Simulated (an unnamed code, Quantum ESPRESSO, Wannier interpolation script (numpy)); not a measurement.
## MnSb: anomalous Hall and Nernst conductivities from Wannier functions

Aim: the intrinsic anomalous Hall and Nernst conductivities of MnSb, and how far they are converged.

Method: PBE, plane waves, spinors with spin–orbit coupling; Wannier interpolation on the unnamed code's states.

The database entry behind the starting cell differs from later determinations by our own check (a about 0.5 % long), so it need not match the best structure at ambient conditions.

### Step 1. Set-up

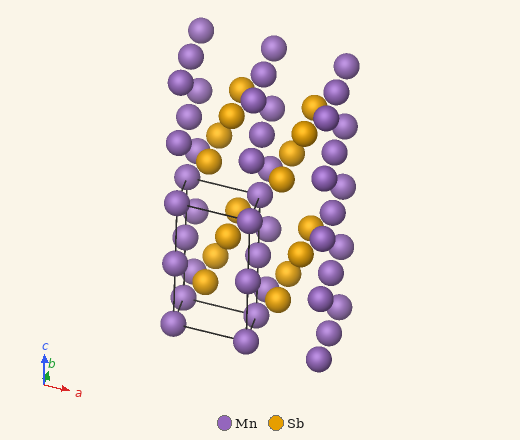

The starting structure, seen slightly off an axis (manganese purple, antimony orange). 2×2×2 cells are drawn. Some periodic images of atoms are drawn too.

The cell is taken from the Crystallography Open Database. 

### Step 2. Self-consistent run

Anomalous and spin Hall currents need spin–orbit coupling here, so the states are spinors from the start. The run fixes the density and the energy scale for the windows of the Wannier step. With the coupling on, the direction of the moments lowers the symmetry and decides which components may be finite. A path through the zone is solved too, as a test for the model.

Starting order: parallel moments, majority spin along (1.00, 0.00, 0.00).

Input file input.yaml:

```yaml
crystal:
  lattice:
    - [4.15, 0.0, 0.0]
    - [-2.075, 3.5940054257, 0.0]
    - [0.0, 0.0, 5.78]
  atoms:
    - { symbol: Mn, position: [0.0, 0.0, 0.0], spin: 3.5, spin_axis: [1.0, 0.0, 0.0] }
    - { symbol: Mn, position: [0.0, 0.0, 0.5], spin: 3.5, spin_axis: [1.0, 0.0, 0.0] }
    - { symbol: Sb, position: [0.3333333333, 0.6666666667, 0.25] }
    - { symbol: Sb, position: [0.6666666667, 0.3333333333, 0.75] }
kpoints:
  mp_grid: { grid: [6, 6, 4] }
  band_path:
    path:
      - [0.0, 0.0, 0.0]
      - [0.5, 0.0, 0.0]
      - [0.3333333333, 0.3333333333, 0.0]
      - [0.0, 0.0, 0.0]
      - [0.0, 0.0, 0.5]
      - [0.5, 0.0, 0.5]
    npoints: 15
scf:
  occupations: { method: fermi_dirac, width: 0.05 }
  n_extra_bands: 30
  max_iter: 120
hamiltonian:
  xc: pbe
  pseudopotentials: { kind: nc_fr }
magnetization:
  noncollinear: true
  spin_orbit: true
basis:
  ecutwfc: 1040.0
output:
  write_bands: true
  eigenvalues: true
checkpoint:
  write: ck
```

The run is started by

```console
$ dft run input.yaml --threads 8 --pin off --max-ram 16384MiB --backend cpu --events-out ev --progress --plain --runs-dir out
```

Numbers of over 12 decimals in the logs are rounded to 6 here.

Log:

```text
Warning: basis.ecutwfc = 1040 eV is below the records' recommended 1306.14654 eV, and the density's cutoff is lower with it unless basis.ecutrho_ratio is high enough to keep the records' density cutoff: compare with a run at a higher cutoff
scf.n_extra_bands = 30 over 60 filled bands (N_el = 60.0): the run solves 90 bands
Engine: dft, aarch64-unknown-linux-gnu
Pseudopotentials: kind: nc_fr
Pseudopotential: Mn, nc_fr, valence charge 15, recommended cutoff 1306.14654 eV (normal), Mn.nc_fr.paw (PseudoDojo's, or run here from an input of PseudoDojo's: the run reads no file of this project's for it)
Pseudopotential: Sb, nc_fr, valence charge 15, recommended cutoff 1088.45545 eV (normal), Sb.nc_fr.paw (PseudoDojo's, or run here from an input of PseudoDojo's: the run reads no file of this project's for it)
Functional definition: PBE
  parameter kappa = 0.804
  parameter beta = 0.066725
  exchange = pbe_x(kappa = kappa, mu = beta*pi^2/3)
  correlation = pbe_c(beta = beta)
Crystal: 4 atoms, lattice volume = 86.209 Å³
Basis set: ecut = 1040 eV, 6547 PW (Γ)
Bands: 90, of which v1, the nominal top of the filled ones, is band 60 counted from 1 (59 counted from 0)
Symmetry: 4 space group operations + 4 with time reversal
Magnetic group: BNS 63.463 (UNI 561), of the structure as read, at distance tolerance 4.4e-5 Å
k-points: 39 of 144 (time reversal used)
Projection manifold: j_resolved (fully-relativistic pseudo-atomic orbitals)
Non-local potential: Mn, projectors of the file, l = 0: 2, l = 1: 4, l = 2: 4
Non-local potential: Sb, projectors of the file, l = 0: 2, l = 1: 4, l = 2: 4, l = 3: 4
Initial density: superposition of atomic densities (chi_scale 0.1, normalization cell)
Starting moments: Σ|m| = 7 μB on 2 of 4 sites
Initial wavefunctions: pseudopotential atomic-orbital guess
Functional: x = pbe(κ = 0.804, μ = 0.219515), c = pbe(β = 0.066725)
SCF iter   1: F=—  HF=-10873.700934 eV  |F-HF|=—  |Δ(HF+E_count)|=         —  Δρ=1.05e-1  dr2=6.52e0  dr2_m=2.18e0  ethr=3.10e-3  |M|=6.11e0 ∫|m|=6.66e0 μB  |m|>n=0.0e0 m-floor=0.0e0 τ_xc=0.0e0 mc-row=0.0e0  β_m=0.30  ⟨swp⟩=7.1  Hψ=17579  notcnv=0  defer=474
preconditioner: auto → Kerker (q_TF=auto, 2.568 Å⁻¹)  [metal: Δε(μ)=0.051 eV  Ē_g=9.062 eV  σ=0.050 eV  W_gap=0.25  n_scr=22 (ndim 8)  ℏωp=19.6 eV  f_vac=0.000  D(μ)=2.98/eV (n_scr^D=22)]
spin=Noncollinear: Kerker preconditioning applied to the charge; magnetization (m_x, m_y, m_z) channels mix plain (no charge-response kernel on spin).
SCF iter   2: F=—  HF=-10873.137990 eV  |F-HF|=—  |Δ(HF+E_count)|=   5.63e-1  Δρ=7.54e-2  dr2=6.02e-1  dr2_m=1.12e0  ethr=3.10e-3  |M|=6.48e0 ∫|m|=7.08e0 μB  |m|>n=0.0e0 m-floor=0.0e0 τ_xc=6.8e-3 mc-row=0.0e0  β_m=1.00  ⟨swp⟩=2.4  Hψ=4980  notcnv=0  defer=677
SCF iter   3: F=—  HF=-10873.380485 eV  |F-HF|=—  |Δ(HF+E_count)|=   2.42e-1  Δρ=1.81e-2  dr2=3.01e-1  dr2_m=2.81e-2  ethr=1.00e-3  |M|=6.61e0 ∫|m|=7.42e0 μB  |m|>n=0.0e0 m-floor=0.0e0 τ_xc=1.3e-2 mc-row=0.0e0  β_m=1.00  ⟨swp⟩=2.1  Hψ=6563  notcnv=0  defer=676
SCF iter   4: F=—  HF=-10873.328236 eV  |F-HF|=—  |Δ(HF+E_count)|=   5.22e-2  Δρ=1.13e-2  dr2=5.51e-2  dr2_m=2.54e-2  ethr=5.01e-4  |M|=6.75e0 ∫|m|=7.63e0 μB  |m|>n=0.0e0 m-floor=0.0e0 τ_xc=1.8e-2 mc-row=0.0e0  β_m=1.00  ⟨swp⟩=2.2  Hψ=5775  notcnv=0  defer=676
SCF iter   5: F=—  HF=-10873.329079 eV  |F-HF|=—  |Δ(HF+E_count)|=   8.43e-4  Δρ=5.32e-3  dr2=2.24e-2  dr2_m=2.70e-3  ethr=9.19e-5  |M|=6.81e0 ∫|m|=7.73e0 μB  |m|>n=0.0e0 m-floor=0.0e0 τ_xc=2.2e-2 mc-row=0.0e0  β_m=1.00  ⟨swp⟩=2.2  Hψ=4968  notcnv=0  defer=680
SCF iter   6: F=—  HF=-10873.328024 eV  |F-HF|=—  |Δ(HF+E_count)|=   1.06e-3  Δρ=2.86e-3  dr2=4.07e-3  dr2_m=2.62e-4  ethr=3.73e-5  |M|=6.81e0 ∫|m|=7.76e0 μB  |m|>n=0.0e0 m-floor=0.0e0 τ_xc=2.4e-2 mc-row=0.0e0  β_m=0.30  ⟨swp⟩=2.1  Hψ=4079  notcnv=0  defer=680
Mixer restart at iter 6: flushing history
spin-set hold released at iteration 6 (site moments contracting): the magnetisation degrees of freedom join the quasi-Newton model from the next iteration; the mixer history was flushed
SCF iter   7: F=—  HF=-10873.327602 eV  |F-HF|=—  |Δ(HF+E_count)|=   4.21e-4  Δρ=1.50e-3  dr2=1.28e-3  dr2_m=2.23e-4  ethr=6.79e-6  |M|=6.81e0 ∫|m|=7.76e0 μB  |m|>n=0.0e0 m-floor=0.0e0 τ_xc=2.6e-2 mc-row=0.0e0  β_m=0.43  ⟨swp⟩=1.9  Hψ=3527  notcnv=0  defer=680
SCF iter   8: F=—  HF=-10873.327668 eV  |F-HF|=—  |Δ(HF+E_count)|=   6.51e-5  Δρ=7.73e-4  dr2=6.21e-4  dr2_m=1.02e-4  ethr=2.13e-6  |M|=6.81e0 ∫|m|=7.76e0 μB  |m|>n=0.0e0 m-floor=0.0e0 τ_xc=3.0e-2 mc-row=0.0e0  β_m=0.69  ⟨swp⟩=1.1  Hψ=2825  notcnv=0  defer=680
SCF iter   9: F=—  HF=-10873.327872 eV  |F-HF|=—  |Δ(HF+E_count)|=   2.04e-4  Δρ=2.33e-4  dr2=6.01e-5  dr2_m=9.45e-7  ethr=1.04e-6  |M|=6.81e0 ∫|m|=7.77e0 μB  |m|>n=0.0e0 m-floor=0.0e0 τ_xc=3.6e-2 mc-row=0.0e0  β_m=0.86  ⟨swp⟩=2.0  Hψ=3741  notcnv=0  defer=680
SCF iter  10: F=—  HF=-10873.327862 eV  |F-HF|=—  |Δ(HF+E_count)|=   9.19e-6  Δρ=7.97e-5  dr2=2.71e-6  dr2_m=1.27e-6  ethr=1.00e-7  |M|=6.82e0 ∫|m|=7.77e0 μB  |m|>n=0.0e0 m-floor=0.0e0 τ_xc=3.7e-2 mc-row=0.0e0  β_m=0.93  ⟨swp⟩=2.0  Hψ=4210  notcnv=0  defer=680
SCF iter  11: F=—  HF=-10873.327864 eV  |F-HF|=—  |Δ(HF+E_count)|=   1.68e-6  Δρ=1.98e-5  dr2=4.25e-7  dr2_m=1.44e-8  ethr=4.51e-9  |M|=6.81e0 ∫|m|=7.77e0 μB  |m|>n=0.0e0 m-floor=0.0e0 τ_xc=3.7e-2 mc-row=0.0e0  β_m=0.94  ⟨swp⟩=2.0  Hψ=5003  notcnv=0  defer=680
SCF iter  12: F=-10873.327864 eV  HF=-10873.327864 eV  |F-HF|=2.60e-9  |Δ(HF+E_count)|=   1.46e-9  Δρ=2.70e-6  dr2=8.74e-9  dr2_m=2.06e-9  ethr=1.67e-10  |M|=6.81e0 ∫|m|=7.77e0 μB  |m|>n=0.0e0 m-floor=0.0e0 τ_xc=3.7e-2 mc-row=0.0e0  ⟨swp⟩=12.4  Hψ=16382  notcnv=0
SCF 1 converged in 12 iterations: F = -10873.327864 eV  dr2 = 8.74e-9
NSCF: frozen V_eff on 76 k-points
SCF converged after 12 iterations
Magnetization: |M| = 6.8149 μB,  M = (+6.8149, -0.0000, -0.0000) μB
Absolute magnetization: 7.7673 μB (∫|m|)
  site 0: m = (+3.5099, +0.0000, +0.0000) μB, |m| = 3.5099 μB  (R = 1.15 Å)
  site 1: m = (+3.5099, -0.0000, -0.0000) μB, |m| = 3.5099 μB  (R = 1.15 Å)
  site 2: m = (-0.1334, +0.0000, -0.0000) μB, |m| = 0.1334 μB  (R = 1.15 Å)
  site 3: m = (-0.1334, +0.0000, +0.0000) μB, |m| = 0.1334 μB  (R = 1.15 Å)
Free energy (F): -10873.327864 eV
Harris-Foulkes:  -10873.327864 eV  (|F-HF|=2.60e-9)
Internal energy: -10873.312759 eV  (E = F + TS)
E sigma→0 (E₀):  -10873.320311 eV
Entropy (-TS):   -0.015106 eV (-3.776 meV/atom)
Fermi energy:    12.402797 eV
--- Per-component energies (eV) ---
  E_band       = -819.471265
  E_kinetic    = 5536.778899
  E_local      = -7543.540747  (includes V_loc(G=0)·N_el)
  E_nonlocal   = -3010.326636
  E_hartree    = 2918.134758
  E_xc         = -2232.184334
  E_vxc        = -1638.648957  (∫ρ·V_xc dr)
  E_ewald      = -6542.174698
  E_smearing   = -0.015106  (= −TS)
  E_closure    = 0.000000  (closes the sum)
  Σ components = -10873.327864   (vs F -10873.327864, Δ=0.00e0)
--- Band table (eV; the first three rows and the last of 39) ---
  k-point 0: bands = [... 56 lower, 12.4961, 12.5633, 12.5687, 12.7975, 12.7979, 13.1232, 13.1232, 13.9665, ... 26 higher]
  k-point 1: bands = [... 56 lower, 11.7267, 12.6432, 12.6439, 13.1547, 13.1783, 13.4509, 13.4515, 13.6727, ... 26 higher]
  k-point 2: bands = [... 56 lower, 11.7617, 11.7617, 13.0303, 13.0303, 13.0328, 13.0328, 13.2385, 13.2385, ... 26 higher]
  k-point 38: bands = [... 56 lower, 11.1129, 11.1129, 11.3243, 11.3243, 12.8502, 12.8502, 13.3561, 13.3561, ... 26 higher]
```

Wall time 2.8 min (8 threads of Arm Neoverse N1, shared host); peak memory 3.9 GiB; 22 min of CPU time.

Reading the cycles: dr2 is the Hartree energy of the density residual (eV), the measure of convergence; HF is the Harris–Foulkes estimate of the energy, which meets the free energy F at convergence.

Numbers from this step:

```
Fermi energy  : 12.40 eV
magnetization : 6.815 μB
```

Spin moment about the atom, smooth weight 0.5 Å wide by atom:

```tsv
atom	x (μB)	y (μB)	z (μB)	size
Mn1	3.24	0.00	0.00	3.24
Mn2	3.24	0.00	0.00	3.24
Sb3	-0.08	0.00	0.00	0.08
Sb4	-0.08	0.00	0.00	0.08
```

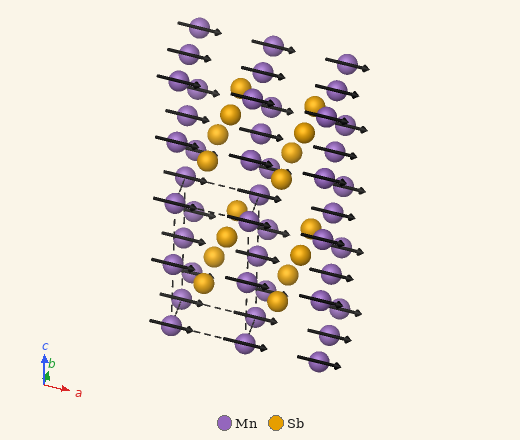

Spin moment about the atom, smooth weight 0.5 Å wide as arrows, the longest 3.24 μB. 2×2×2 cells are drawn. Some periodic images of atoms are drawn too.

The run ends ferromagnetic, in the typed pattern.

The cutoff lies under the one recommended for these potentials, to save time; total energies need not be converged at it.

### Step 3. Wannier functions

The dense sums are done on a tight-binding model made from this coarse mesh. The frozen window covers the Fermi energy, where the model has to be best; the outer window reaches high to give the trial orbitals states to project on.

Trial orbitals: Mn 4s, Mn 4p, Mn 3d, Sb 5s and Sb 5p (52 spinor functions). The windows are counted from the Fermi energy of the run before: outer to 32.1 eV above it, frozen to 3.0 eV.

input.yaml, the sections that differ from step 2:

```yaml
kpoints:
  mp_grid: { grid: [6, 6, 4] }
checkpoint:
  read: ck
  post_process_only: true
output:
  wannier:
    kmesh: [4, 4, 3]
    projections:
      - { species: Mn, l: s, shell: 4 }
      - { species: Mn, l: p, shell: 4 }
      - { species: Mn, l: d, shell: 3 }
      - { species: Sb, l: s, shell: 5 }
      - { species: Sb, l: p, shell: 5 }
    seedname: w
    disentanglement:
      window: [0.71, 44.53]
      frozen_window: [0.71, 15.4]
      conv_tol: 1.0e-07
      mix: 0.5
    minimise: true
    conv_tol: 1.0e-05
    max_iter: 1500
    write_tb: true
    ahc: { kmesh: [12, 12, 9], sigma_tolerance_s_per_cm: 25.0 }
# crystal, scf, hamiltonian, magnetization, basis: as in step 2
```

Log:

```text
[...]
Mn: the file doesn't list 4p, so it is added from the neutral free atom
[...]
Crystal: 4 atoms, lattice volume = 86.209 Å³
Basis set: ecut = 1040 eV, 6547 PW (Γ)
Bands: 90, of which v1, the nominal top of the filled ones, is band 60 counted from 1 (59 counted from 0)
Symmetry: 4 space group operations + 4 with time reversal
[...]
k-points: 39 of 144 (time reversal used)
Projection manifold: j_resolved (fully-relativistic pseudo-atomic orbitals)
[...]
Stability of the state it starts from, as read at its close in the noncollinear treatment: not read negative (Ritz values of 1 − χ₀K, real part plus size of imaginary part, from 0.74 to 0.96, by its mixing steps under the symmetry group of the SCF that read it)
Starting moments: Σ|m| = 7 μB on 2 of 4 sites; this step starts from the density that it was given
[...]
NSCF: frozen V_eff on 39 k-points
SCF 1: post-processed at a frozen density
[...]
WARN: eigensolver did not converge (k=0): 4 band(s) unlocked after 20 sweeps at ethr=2.85e-12 eV (storage-precision floor; scheduled 1.00e-12 eV) (lowest unlocked band 86, counted from 0; max residual 2.46e-2 eV among the unlocked bands, 2.46e-2 eV over every band; other slots of this pass that fall short are told together in one closing line; warning suppressed until the next SCF loop or pass starts)
WARN: eigensolver did not converge in 17 slots of this pass, the one above among them; of largest residual over every band (k=5): 5 band(s) unlocked (lowest unlocked band 85, counted from 0; max residual 3.52e-1 eV among the unlocked bands, 3.52e-1 eV over every band); of lowest unlocked band (k=5): band 85
the Wannier pass solved 17 of the 48 points of its mesh, and has the states at the others by symmetry: states obtained by the crystal's operations at points that were solved too leave a residual of 6.29e-13 eV (read by the count's bands and the next), within 1.11e-5 eV
[...]
post-processed at a frozen density (a non-self-consistent diagonalisation pass)
Frozen density: held to its close (this run's Kohn–Sham map moves it by 0.950 times the closing residual that it is held to, a close tighter than 2.5e-8 e/Å³ being held as that figure; up to 4 times is held)
Magnetization: |M| = 6.8149 μB,  M = (+6.8149, -0.0000, +0.0000) μB
Absolute magnetization: 7.7673 μB (∫|m|)
  site 0: m = (+3.5099, -0.0000, +0.0000) μB, |m| = 3.5099 μB  (R = 1.15 Å)
  site 1: m = (+3.5099, +0.0000, -0.0000) μB, |m| = 3.5099 μB  (R = 1.15 Å)
  site 2: m = (-0.1334, +0.0000, +0.0000) μB, |m| = 0.1334 μB  (R = 1.15 Å)
  site 3: m = (-0.1334, +0.0000, +0.0000) μB, |m| = 0.1334 μB  (R = 1.15 Å)
Free energy (F): -10873.327864 eV
[...]
Internal energy: -10873.312759 eV  (E = F + TS)
E sigma→0 (E₀):  -10873.320311 eV
Entropy (-TS):   -0.015106 eV (-3.776 meV/atom)
Fermi energy:    12.402797 eV
[...]
--- Band table (eV; the first three rows and the last of 39) ---
  k-point 0: bands = [... 56 lower, 12.4961, 12.5633, 12.5687, 12.7975, 12.7979, 13.1232, 13.1232, 13.9665, ... 26 higher]
  k-point 1: bands = [... 56 lower, 11.7267, 12.6432, 12.6439, 13.1547, 13.1783, 13.4509, 13.4515, 13.6727, ... 26 higher]
  k-point 2: bands = [... 56 lower, 11.7617, 11.7617, 13.0303, 13.0303, 13.0328, 13.0328, 13.2385, 13.2385, ... 26 higher]
  k-point 38: bands = [... 56 lower, 11.1129, 11.1129, 11.3243, 11.3243, 12.8502, 12.8502, 13.3561, 13.3561, ... 26 higher]
Wannier search: line search 1 of at most 1500: gauge-dependent spread (as the search counts it) 29.6378638 Å², largest recent change 1.2e1 Å² and fall left 8.7e-2 Å² against conv_tol 1.0e-5 Å², 0 stops escaped
WARN: <dir> 1798 periodic images of 1766 elements of H(R) lie 4.88e-4 to 1.95e-3 Å beyond their element's nearest image, near the 9.77e-4 Å window within which an element is shared among its images; whether they share it moves the interpolated H(k) by 1.0e-1 eV (Frobenius norm, root mean square over the Brillouin zone); at the model's own mesh points H(k) does not change
```

Elapsed: 6.8 min, on 8 threads; peak memory 5.1 GiB.

Numbers from this step:

| Property | Result |
| --- | --- |
| gauge-invariant spread | 47.54 Å² |
| total spread | 59.18 Å² |
| line searches of the spread | 37 |
| subspace iterations | 130 |
| mean miss of frozen states between mesh points | 0.01087 eV |

w.ahc.toml

```text
mesh = [12, 12, 9]
sigma_tolerance_s_per_cm = 25.0
# the errors of sigma are of its sum over the zone: they say nothing of the Wannier model that is summed
dis_n_iter = 130
dis_converged = true
minimise_n_iter = 37
minimise_converged = true
minimise_end = "settled"
b_vectors_match_mmn = true
fermi_source = "both-meshes"

[[fermi]]
fermi_ev = 12.4097
sigma_source = "wannier-interpolation"
sigma_s_per_cm = [-144.3455, -3.8029, 27.0115]

[fermi.scan]
fermi_ev = 12.4097
bz_sum = "stratified"
sigma_s_per_cm = [-144.3455, -3.8029, 27.0115]
sigma_error_s_per_cm = [11.2868, 11.1966, 13.7651]
stratified_sigma_s_per_cm = [-144.3455, -3.8029, 27.0115]
stratified_standard_error_s_per_cm = [11.2868, 11.1966, 13.7651]
near_crossing_error_s_per_cm = 24.4735
filled_states_min_max = [19, 26]
cells_refined = 303

[fermi.scan.terms_ang2]
omega_bar = [-0.0053, -0.0001, -0.0001]
d_a = [0.0264, -0.0055, -0.0002]
d_d = [0.4900, 0.0191, -0.0952]
```

The run warns that some states missed the solver's threshold; the test on the path below shows whether that reached the model.

[end of part 1 of 2]

[Logs and program files are shortened in this print: banners, set-up blocks, solver, clock and traceback lines can be left out without a mark of their own.]

[Logs are printed without paths, hosts, clocks, repeated set-up lines and the standing remarks that a program may print on its own settings, such as how far it seeks lower states.]

[Hosts, paths, dates, database ids (printed as entryN), source tags and the programs' standing remarks are cut or masked in the printed files.]

[Where a cell is said to come from a database of computed structures, the database is the Materials Project.]

[Lattice constants of own cells that a recipe calls measured were typed without a cited source.]

[This study's Quantum ESPRESSO runs used version 7.5.]
